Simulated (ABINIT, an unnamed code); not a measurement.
# KTaO3 (Pm-3m): response to strain, field and displacements, part 2 of 4

Aim: elastic and dielectric response of KTaO3 (Pm-3m).

ABINIT 10.8.3; DFT LDA, scalar-relativistic, plane waves, PseudoDojo norm-conserving pseudopotentials.

So far. Step 3 (Relaxing the cell and atoms): The volume changes by -3.7 % in this run and stands -3.7 % from the first cell. The relaxed cell has a = 3.939 Å (conventional setting).

**6. Zone-centre response**

The derivative of the wavefunctions by k comes first, since the response to a field is built on it; then the field and the displacements that symmetry doesn't supply are solved at q = 0. Strain perturbations add the elastic tensor; with an inversion centre the piezoelectric one vanishes.

It reads the wavefunctions written in step 4.

Input file dfpt_gamma.abi:

```
ndtset 2

# common to the responses
getwfk_filepath "gso_WFK"
kptopt 2
nqpt 1
qpt 0.0 0.0 0.0
asr 0
chneut 0

# d/dk
rfelfd1 2
rfdir1 1 1 1
iscf1 -3
tolwfr1 1.0d-20

# displacements, field, strain
rfphon2 1
rfatpol2 1 5
rfdir2 1 1 1
rfelfd2 3
getddk2 1
rfstrs2 3
tolvrs2 1.0d-10
prtwf2 0

# basis, mesh and filling
ecut 44.0
ecutsm 3.0
ngkpt 6 6 6
nshiftk 1
shiftk 0.5 0.5 0.5
istwfk *1
occopt 1
nband 20
nstep 100
diemac 9.0
prtebands 0
prtgsr 0
useylm 1

# cell and atoms
acell 3*1.0 Angstrom
rprim 
    3.938751397 0.0 0.0
    0.0 3.938751397 0.0
    0.0 0.0 3.938751397
ntypat 3
znucl 19 73 8
natom 5
typat 1 2 3 3 3
xred 
    0.5 0.5 0.5
    0.0 0.0 0.0
    0.5 0.0 0.0
    0.0 0.5 0.0
    0.0 0.0 0.5
pp_dirpath "./pseudo"
pseudos "K.upf, Ta.upf, O.upf"
```

The run is started by

```console
OMP_NUM_THREADS=1 mpirun -n 16 abinit dfpt_gamma.abi > dfpt_gamma.log
```

Numbers of over 12 decimals in the logs are rounded to 6 here.

dfpt_gamma.abo, the main output file:

```text
[banners, grids, parts of the stress and lines that vanish by symmetry left out]
- input  file    -> dfpt_gamma.abi
- output file    -> dfpt_gamma.abo
- root for input  files -> dfpt_gammai
[...]
DATASET    1 : space group Pm -3 m (#221); Bravais cP (primitive cubic)
[...]
nfft =      110592          nkpt =         108
[...]
DATASET    2 : space group Pm -3 m (#221); Bravais cP (primitive cubic)
[...]
nfft =      110592          nkpt =         108
[...]
== DATASET  1 ==================================================================
[...]
cutoff_energies: {ecut:  44.0, pawecutdg:  -1.0, }
[...]
-  8.00000   6.00000  201201                  znucl, zion, pspdat
[...]
Perturbation : derivative vs k along direction   1
[...]
-ETOT  1  -28.661134433666     -2.866E+01 3.480E-01 0.000E+00
 ETOT  2  -28.925616991902     -2.645E-01 2.728E-02 0.000E+00
 ETOT  3  -28.937460206392     -1.184E-02 1.217E-03 0.000E+00
 ETOT  4  -28.938243831652     -7.836E-04 1.564E-04 0.000E+00
 ETOT  5  -28.938307373777     -6.354E-05 9.598E-06 0.000E+00
[...]
At SCF step   22   max residual=  9.90E-21 < tolwfr=  1.00E-20 =>converged.
[...]
Perturbation : derivative vs k along direction   2
[...]
-ETOT  1  -28.658902281114     -2.866E+01 3.192E-01 0.000E+00
[...]
At SCF step   21   max residual=  1.00E-20 < tolwfr=  1.00E-20 =>converged.
[...]
Perturbation : derivative vs k along direction   3
[...]
-ETOT  1  -28.661134301441     -2.866E+01 3.480E-01 0.000E+00
[...]
At SCF step   22   max residual=  9.90E-21 < tolwfr=  1.00E-20 =>converged.
[...]
1        1       0.6951798396    0.0000000000
     1        2       0.0000000000    0.0000000000
     1        3       0.0000000000    0.0000000000
     2        1       0.0000000000    0.0000000000
     2        2       0.6951798396   -0.0000000000
     2        3       0.0000000000    0.0000000000
     3        1       0.0000000000    0.0000000000
     3        2       0.0000000000    0.0000000000
     3        3       0.6951798396   -0.0000000000
[...]
== DATASET  2 ==================================================================
[...]
cutoff_energies: {ecut:  44.0, pawecutdg:  -1.0, }
[...]
Perturbation : displacement of atom   1   along direction   1
[...]
-ETOT  1   4.504373     -1.813E+03 4.927E+00 3.929E+02
[...]
At SCF step   12       vres2   =  2.21E-11 < tolvrs=  1.00E-10 =>converged.
[...]
Perturbation : displacement of atom   2   along direction   1
[...]
-ETOT  1   5.441143     -2.536E+03 1.163E+01 9.315E+02
[...]
At SCF step   13       vres2   =  1.79E-11 < tolvrs=  1.00E-10 =>converged.
[...]
Perturbation : displacement of atom   3   along direction   1
[...]
-ETOT  1   19.862093589222     -3.371E+03 4.904E+00 1.991E+04
[...]
At SCF step   13       vres2   =  6.24E-11 < tolvrs=  1.00E-10 =>converged.
[...]
Perturbation : displacement of atom   3   along direction   2
[...]
-ETOT  1   7.979411     -3.361E+03 1.530E+00 7.122E+03
[...]
At SCF step   13       vres2   =  1.48E-11 < tolvrs=  1.00E-10 =>converged.
[...]
Perturbation : homogeneous electric field along direction   1
[...]
-ETOT  1  -97.371634663453     -9.737E+01 3.971E+00 4.955E+03
[...]
-ETOT  1   33.258130873390     -1.130E+02 7.278E-01 8.175E+04
[...]
-ETOT  1   33.253103686074     -1.130E+02 7.278E-01 8.174E+04
[...]
-ETOT  1   33.258133375111     -1.130E+02 7.278E-01 8.175E+04
[...]
-ETOT  1   2.996040     -6.654E+01 2.910E-01 5.331E+03
[...]
-ETOT  1   2.996643     -6.654E+01 2.910E-01 5.332E+03
[...]
At SCF step   11       vres2   =  8.69E-12 < tolvrs=  1.00E-10 =>converged.
[...]
-ETOT  1   2.996040     -6.654E+01 2.910E-01 5.331E+03
[...]
ETOT 10   1.452921     -1.145E-10 9.069E-11 1.943E-10
 ETOT 11   1.452921     -9.067E-12 2.404E-12 6.938E-12
 At SCF step   11       vres2   =  6.94E-12 < tolvrs=  1.00E-10 =>converged.
[...]
Dielectric tensor, in cartesian coordinates,
[...]
1    7   1    7         5.3363145969        -0.0000000000
   1    7   2    7        -0.0000000000        -0.0000000000
   1    7   3    7        -0.0000000000        -0.0000000000
   2    7   1    7        -0.0000000000        -0.0000000000
   2    7   2    7         5.3363145969        -0.0000000000
   2    7   3    7        -0.0000000000        -0.0000000000
   3    7   1    7        -0.0000000000        -0.0000000000
   3    7   2    7        -0.0000000000        -0.0000000000
   3    7   3    7         5.3363145969        -0.0000000000
  Effective charges, in cartesian coordinates,
[...]
1    1   1    7         1.1537626487         0.0000000000
   2    1   1    7         0.0000000000         0.0000000000
   3    1   1    7         0.0000000000         0.0000000000
   1    2   1    7         8.6292048947         0.0000000000
   2    2   1    7         0.0000000000         0.0000000000
[...]
Effective charges, in cartesian coordinates,
[...]
Rigid-atom elastic tensor , in cartesian coordinates,
[...]
2    3   1    9        -0.0000000000         0.0000000000
   2    3   2    9        -0.0000000000         0.0000000000
   2    3   3    9        -0.0000000000         0.0000000000
   3    3   1    8        -0.0000000000         0.0000000000
   3    3   2    8        -0.0000000000         0.0000000000
   3    3   3    8         0.0000000000         0.0000000000
[...]
Rigid-atom proper piezoelectric tensor, in cartesian coordinates,
[...]
3    7   2    9         0.0000000000         0.0000000000
   3    7   3    9         0.0000000000         0.0000000000
  Phonon wavevector (reduced coordinates) :  0.00000  0.00000  0.00000
 Phonon energies in Hartree :
[...]
Phonon frequencies in cm-1    :
-  1.898356E+00  1.898356E+00  1.898356E+00  1.072330E+02  1.072330E+02
-  1.072330E+02  1.848815E+02  1.848815E+02  1.848815E+02  2.537651E+02
-  2.537651E+02  2.537651E+02  5.557512E+02  5.557512E+02  5.557512E+02
  Phonon at Gamma, with non-analyticity in the
[...]
Phonon energies in Hartree :
[...]
Phonon frequencies in cm-1    :
-  1.898356E+00  1.898356E+00  1.905926E+00  1.072330E+02  1.072330E+02
[...]
Phonon at Gamma, with non-analyticity in the
[...]
Phonon energies in Hartree :
[...]
Phonon frequencies in cm-1    :
[...]
Phonon at Gamma, with non-analyticity in the
[...]
Phonon energies in Hartree :
[...]
Phonon frequencies in cm-1    :
[...]
-  1.759550E+02  1.848815E+02  1.848815E+02  2.537651E+02  2.537651E+02
-  2.537651E+02  4.023225E+02  5.557512E+02  5.557512E+02  8.177887E+02
[...]
fcart2     0.0000000000E+00  0.0000000000E+00  0.0000000000E+00
           strten2     0.0000000000E+00  0.0000000000E+00  0.0000000000E+00
================================================================================
```

Numbers from this step:

```yaml
miss_of_the_charge_sum_rule: 0.02343 e
largest_acoustic_frequency_at_the_zone_centre_before_the_sum_rule: 1.9 cm⁻¹
highest_optical_zone_centre_mode_no_lo_to_term: 555.8 cm⁻¹
lowest_optical_zone_centre_mode: 107.2 cm⁻¹
mean_high_frequency_dielectric_constant: 5.336
largest_born_charge_in_size_third_of_the_trace: 8.629 e
```

Born charge (rows field, columns displacement), before the sum rule (e), principal values of the symmetric part by kind of site:

```
atom  atoms with these values    low  middle   high   mean
  K1                        1   1.15    1.15   1.15   1.15
 Ta2                        1   8.63    8.63   8.63   8.63
  O3                        3  -6.40   -1.68  -1.68  -3.25
```

In full for Ta2:

```
8.63 0.00 0.00
0.00 8.63 0.00
0.00 0.00 8.63
```

High-frequency dielectric tensor:

```
5.34 0.00 0.00
0.00 5.34 0.00
0.00 0.00 5.34
```

The acoustic modes at Γ come out as far as 1.9 cm⁻¹ from zero, where they should vanish, a small numerical error; the Born charges miss their sum rule by 0.023 e, which is fair.

**7. Modes with the sum rule**

anaddb reads the merged derivatives, imposes the acoustic sum rule and charge neutrality, and adds the LO-TO term along chosen directions. Relaxed-ion constants follow from the clamped ones, the internal strain and the force constants.

Input file anaddb.abi:

```
ddb_filepath "gamma_DDB"
output_file "anaddb.abo"
outdata_prefix "anaddb"
asr 1
chneut 1
enunit 2
eivec 1
nph1l 1
qph1l 0.0 0.0 0.0 1.0
dieflag 3
nph2l 3
qph2l 
    1.0 0.0 0.0 0.0
    0.0 0.0 1.0 0.0
    1.0 1.0 1.0 0.0
elaflag 3
instrflag 1
```

Input file mrgddb.in:

```
gamma_DDB
merged
2
dfpt_gammao_DS2_DDB
gso_DDB
```

The run is started by

```console
mrgddb < mrgddb.in > mrgddb.log
OMP_NUM_THREADS=1 anaddb anaddb.abi > anaddb.log
```

anaddb.abo, the main output file:

```text
[banners, grids, parts of the stress and lines that vanish by symmetry left out]
-outvars_anaddb: echo values of input variables ----------------------

 Flags :
[...]
Dielectric Tensor and Effective Charges
[...]
Effective charge tensors after
[...]
Phonon wavevector (reduced coordinates) :  0.00000  0.00000  0.00000
 Phonon energies in Hartree :
[...]
Phonon energies in meV     :
-  0.000000E+00  0.000000E+00  0.000000E+00  1.328745E+01  1.328745E+01
-  1.328745E+01  2.292131E+01  2.292131E+01  2.292131E+01  3.145797E+01
-  3.145797E+01  3.145797E+01  6.890223E+01  6.890223E+01  6.890223E+01
 Phonon frequencies in cm-1    :
-  0.000000E+00  0.000000E+00  0.000000E+00  1.071705E+02  1.071705E+02
-  1.071705E+02  1.848728E+02  1.848728E+02  1.848728E+02  2.537257E+02
-  2.537257E+02  2.537257E+02  5.557339E+02  5.557339E+02  5.557339E+02
 Phonon frequencies in Thz     :
-  0.000000E+00  0.000000E+00  0.000000E+00  3.212891E+00  3.212891E+00
-  3.212891E+00  5.542348E+00  5.542348E+00  5.542348E+00  7.606504E+00
-  7.606504E+00  7.606504E+00  1.666048E+01  1.666048E+01  1.666048E+01
 Phonon energies in Kelvin  :
-  0.000000E+00  0.000000E+00  0.000000E+00  1.541945E+02  1.541945E+02
-  1.541945E+02  2.659908E+02  2.659908E+02  2.659908E+02  3.650546E+02
-  3.650546E+02  3.650546E+02  7.995772E+02  7.995772E+02  7.995772E+02
[...]
-  1  0.00000000E+00  0.00000000E+00 -1.43059556E-03
-     0.00000000E+00  0.00000000E+00  0.00000000E+00
-  2  0.00000000E+00  0.00000000E+00 -1.43059354E-03
-     0.00000000E+00  0.00000000E+00  0.00000000E+00
-  3  0.00000000E+00  0.00000000E+00 -1.43059786E-03
-     0.00000000E+00  0.00000000E+00  0.00000000E+00
-  4  0.00000000E+00  0.00000000E+00 -1.43059786E-03
-     0.00000000E+00  0.00000000E+00  0.00000000E+00
-  5  0.00000000E+00  0.00000000E+00 -1.43059764E-03
-     0.00000000E+00  0.00000000E+00  0.00000000E+00
[...]
-  1  0.00000000E+00 -1.43059556E-03  0.00000000E+00
-     0.00000000E+00  0.00000000E+00  0.00000000E+00
-  2  0.00000000E+00 -1.43059354E-03  0.00000000E+00
-     0.00000000E+00  0.00000000E+00  0.00000000E+00
-  3  0.00000000E+00 -1.43059786E-03  0.00000000E+00
-     0.00000000E+00  0.00000000E+00  0.00000000E+00
-  4  0.00000000E+00 -1.43059764E-03  0.00000000E+00
-     0.00000000E+00  0.00000000E+00  0.00000000E+00
-  5  0.00000000E+00 -1.43059786E-03  0.00000000E+00
-     0.00000000E+00  0.00000000E+00  0.00000000E+00
[...]
-  1  1.43059556E-03  0.00000000E+00  0.00000000E+00
-     0.00000000E+00  0.00000000E+00  0.00000000E+00
-  2  1.43059354E-03  0.00000000E+00  0.00000000E+00
-     0.00000000E+00  0.00000000E+00  0.00000000E+00
-  3  1.43059764E-03  0.00000000E+00  0.00000000E+00
-     0.00000000E+00  0.00000000E+00  0.00000000E+00
-  4  1.43059786E-03  0.00000000E+00  0.00000000E+00
-     0.00000000E+00  0.00000000E+00  0.00000000E+00
[...]
-  5  2.12406203E-03  0.00000000E+00  0.00000000E+00
-     0.00000000E+00  0.00000000E+00  0.00000000E+00
[...]
-     1         -0.000000     0.000000     0.000012     0.000012
-     2         -0.000000     0.000012    -0.000000     0.000012
[...]
-   1     Real    0.0000E+00  0.0000E+00  0.0000E+00  0.0000E+00  0.0000E+00  0.0000E+00  0.0000E+00
[...]
-   2     Real    0.0000E+00  0.0000E+00  0.0000E+00  0.0000E+00  0.0000E+00  0.0000E+00  0.0000E+00
[...]
-   3     Real    0.0000E+00  0.0000E+00  0.0000E+00  0.0000E+00  0.0000E+00  0.0000E+00  0.0000E+00
[...]
-   4     Real    0.0000E+00  4.2433E-14  1.0393E-03  0.0000E+00 -1.3084E-09 -6.6410E-09  1.0393E-03
[...]
-   5     Real    2.5801E-14  1.0393E-03  4.2434E-14  5.1784E-09  3.3088E-14  6.6410E-09  1.0393E-03
[...]
-   6     Real    1.0393E-03  2.5801E-14  0.0000E+00 -5.1784E-09  1.3083E-09  0.0000E+00  1.0393E-03
[...]
-   7     Real    0.0000E+00  0.0000E+00  1.5217E-04  0.0000E+00  5.0612E-10 -2.9574E-10  1.5217E-04
[...]
-   8     Real    1.0584E-14  1.5217E-04  0.0000E+00 -1.2691E-09  0.0000E+00  2.9575E-10  1.5217E-04
[...]
-   9     Real    1.5217E-04  1.0584E-14  0.0000E+00  1.2691E-09 -5.0611E-10  0.0000E+00  1.5217E-04
[...]
-  10     Real    0.0000E+00  0.0000E+00  0.0000E+00  0.0000E+00  0.0000E+00  0.0000E+00  0.0000E+00
[...]
-  11     Real    0.0000E+00  0.0000E+00  0.0000E+00  0.0000E+00  0.0000E+00  0.0000E+00  0.0000E+00
[...]
-  12     Real    0.0000E+00  0.0000E+00  0.0000E+00  0.0000E+00  0.0000E+00  0.0000E+00  0.0000E+00
[...]
-  13     Real    0.0000E+00  0.0000E+00  6.5454E-04  0.0000E+00  0.0000E+00  0.0000E+00  6.5454E-04
[...]
-  14     Real    8.0637E-13  6.5454E-04  0.0000E+00  2.2974E-08  0.0000E+00  0.0000E+00  6.5454E-04
[...]
-  15     Real    6.5454E-04  8.0637E-13  0.0000E+00 -2.2974E-08  0.0000E+00  0.0000E+00  6.5454E-04
[...]
Phonon at Gamma, with non-analyticity in the
[...]
Phonon energies in Hartree :
[...]
Phonon energies in meV     :
[...]
Phonon frequencies in cm-1    :
[...]
Phonon frequencies in Thz     :
[...]
Phonon energies in Kelvin  :
[...]
-  2.531808E+02  2.659908E+02  2.659908E+02  3.650546E+02  3.650546E+02
-  3.650546E+02  5.791587E+02  7.995772E+02  7.995772E+02  1.177092E+03
[...]
-  1  0.00000000E+00  0.00000000E+00  1.43059556E-03
-     0.00000000E+00  0.00000000E+00  0.00000000E+00
-  2  0.00000000E+00  0.00000000E+00  1.43059354E-03
-     0.00000000E+00  0.00000000E+00  0.00000000E+00
-  3  0.00000000E+00  0.00000000E+00  1.43059786E-03
-     0.00000000E+00  0.00000000E+00  0.00000000E+00
-  4  0.00000000E+00  0.00000000E+00  1.43059786E-03
-     0.00000000E+00  0.00000000E+00  0.00000000E+00
-  5  0.00000000E+00  0.00000000E+00  1.43059764E-03
-     0.00000000E+00  0.00000000E+00  0.00000000E+00
[...]
Phonon at Gamma, with non-analyticity in the
[...]
Phonon energies in Hartree :
[...]
Phonon energies in meV     :
-  0.000000E+00  0.000000E+00  0.000000E+00  1.328745E+01  1.328745E+01
-  2.181743E+01  2.292131E+01  2.292131E+01  3.145797E+01  3.145797E+01
-  3.145797E+01  4.990803E+01  6.890223E+01  6.890223E+01  1.014339E+02
 Phonon frequencies in cm-1    :
-  0.000000E+00  0.000000E+00  0.000000E+00  1.071705E+02  1.071705E+02
[...]
Phonon frequencies in Thz     :
[...]
Phonon energies in Kelvin  :
[...]
Phonon at Gamma, with non-analyticity in the
[...]
Phonon energies in Hartree :
[...]
Phonon energies in meV     :
[...]
Phonon frequencies in cm-1    :
[...]
Phonon frequencies in Thz     :
[...]
Phonon energies in Kelvin  :
[...]
-  2.531808E+02  2.659908E+02  2.659908E+02  3.650546E+02  3.650546E+02
-  3.650546E+02  5.791587E+02  7.995772E+02  7.995772E+02  1.177092E+03
[...]
-  4  1.70505998E-03  2.66489004E-03 -5.77943744E-04
-     0.00000000E+00  0.00000000E+00  0.00000000E+00
-  5  1.70505998E-03 -1.12711624E-03  1.36645758E-03
-     0.00000000E+00  0.00000000E+00  0.00000000E+00
[...]
Direction                     Dielectric constant
[...]
Elastic Tensor (clamped ion) (unit:10^2GP):
[...]
Elastic Tensor (relaxed ion) (unit:10^2GP):
[...]
0.0000000   0.0000000   0.0000000   0.0000000   0.9646562   0.0000000
   0.0000000  -0.0000000   0.0000000   0.0000000   0.0000000   0.9646562
-
```

This step gave:

```yaml
highest_optical_zone_centre_mode_no_lo_to_term: 555.7 cm⁻¹
mean_static_dielectric_constant: 147.8
highest_mode_moved_by_the_lo_to_term: 818.1 cm⁻¹
```

No LO-TO term; unit eigenvectors of the mass-weighted matrix, from anaddb's displacements. The modes at Γ (shares of kinetic energy by element, %):

```
mode  frequency (cm⁻¹)  symmetry  K %  Ta %  O %
   1               0.0  acoustic   15    68   18
   2               0.0  acoustic   15    68   18
   3               0.0  acoustic   15    68   18
   4             107.2       T1u    5    27   68
   5             107.2       T1u    5    27   68
   6             107.2       T1u    5    27   68
   7             184.9       T1u   81     5   15
   8             184.9       T1u   81     5   15
   9             184.9       T1u   81     5   15
  10             253.7       T2u    0     0  100
  11             253.7       T2u    0     0  100
  12             253.7       T2u    0     0  100
  13             555.7       T1u    0     0  100
  14             555.7       T1u    0     0  100
  15             555.7       T1u    0     0  100
```

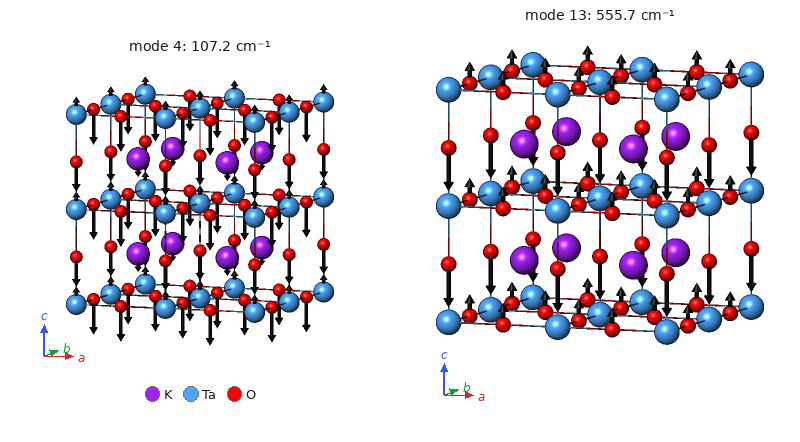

Displacement patterns of modes 4 and 13 at Γ; arrows are exaggerated. 2×2×2 cells are drawn. Some periodic images of atoms are drawn too.

Trace of the oscillator strength, degenerate modes summed. Infrared lines, with heights relative to the strongest:

```
position (cm⁻¹)  lines merged  IR intensity, relative
            107             3                     100
            185             3                      15
            254             3                     0.0
            556             3                      63
```

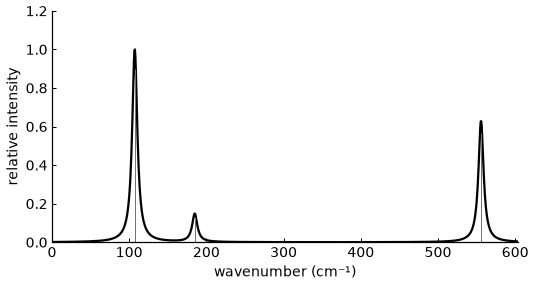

The infrared spectrum, broadened with Lorentzians of width 8 cm⁻¹; bars mark the lines.

Static dielectric tensor (ions relaxed, fixed cell):

```
147.8   0.0   0.0
  0.0 147.8   0.0
  0.0   0.0 147.8
```

C, clamped ions (GPa):

```
495.2  83.0  83.0   0.0   0.0   0.0
 83.0 495.2  83.0   0.0   0.0   0.0
 83.0  83.0 495.2   0.0   0.0   0.0
  0.0   0.0   0.0 103.7   0.0   0.0
  0.0   0.0   0.0   0.0 103.7   0.0
  0.0   0.0   0.0   0.0   0.0 103.7
```

C, relaxed ions (GPa):

```
495.2  83.0  83.0   0.0   0.0   0.0
 83.0 495.2  83.0   0.0   0.0   0.0
 83.0  83.0 495.2   0.0   0.0   0.0
  0.0   0.0   0.0 103.7   0.0   0.0
  0.0   0.0   0.0   0.0 103.7   0.0
  0.0   0.0   0.0   0.0   0.0 103.7
```

The rule moves no optical mode by more than 0.1 cm⁻¹.

(Part 2 of 4 ends here.)

[Host names and launcher messages were left out of these logs when they were recorded.]

[Logs are printed without paths, hosts, clocks, repeated set-up lines and the standing remarks that a program may print on its own settings, such as how far it seeks lower states.]

[Hosts, paths, dates, database ids (printed as entryN), source tags and the programs' standing remarks are cut or masked in the printed files.]
